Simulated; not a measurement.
# Direct or indirect: HfS2 (P-3m1)

```yaml
crystal:
  lattice:
    - [3.63966, 0.00000, 0.00000]
    - [-1.81983, 3.15204, 0.00000]
    - [0.00000, 0.00000, 6.05556]
  atoms:
    - { symbol: Hf, position: [0.00000, 0.00000, 0.00000] }
    - { symbol: S, position: [0.33333, 0.66667, 0.23605] }
    - { symbol: S, position: [0.66667, 0.33333, 0.76395] }
```

Method: PBE, independent particles, without spin-orbit coupling, line width 0.1 eV (Gaussian). The band structure gives a fundamental gap of 1.18 eV. The spectrum of vertical transitions near the edge:

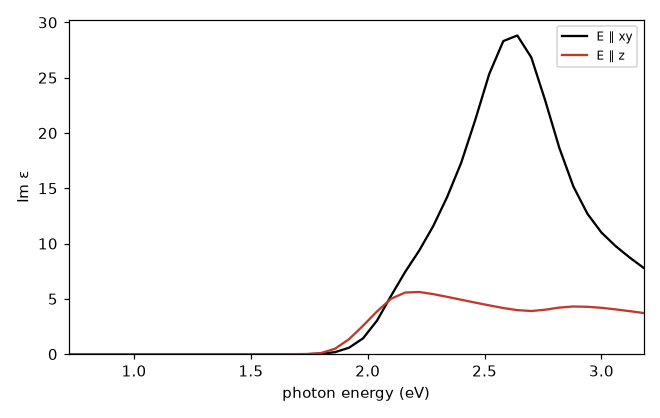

Problem. Is the gap direct or indirect, and about where do vertical transitions set in?

Solution. Indirect, by the band path, whose least direct gap is 1.98 eV. The curves fit this: they stay near zero above 1.18 eV and rise only from about 2.0 eV, though a forbidden direct transition would look alike. Lines are broadened by 0.1 eV, which spreads the edge, and phonons, which would give weak absorption from the fundamental gap up, are left out.

Run times and hardware (PBE, HfS2, 3 atoms, k-mesh 7×7×4, cutoff 420 eV), all on 4 threads of AMD EPYC 9R45 (Zen 5), shared host:

| run | dense mesh | wall time |
| --- | --- | --- |
| SCF and bands | – | 0.57 s |
| SCF and optical response | 12×12×5 | 25 s |

[Logs are printed without paths, hosts, clocks, repeated set-up lines and the standing remarks that a program may print on its own settings, such as how far it seeks lower states.]
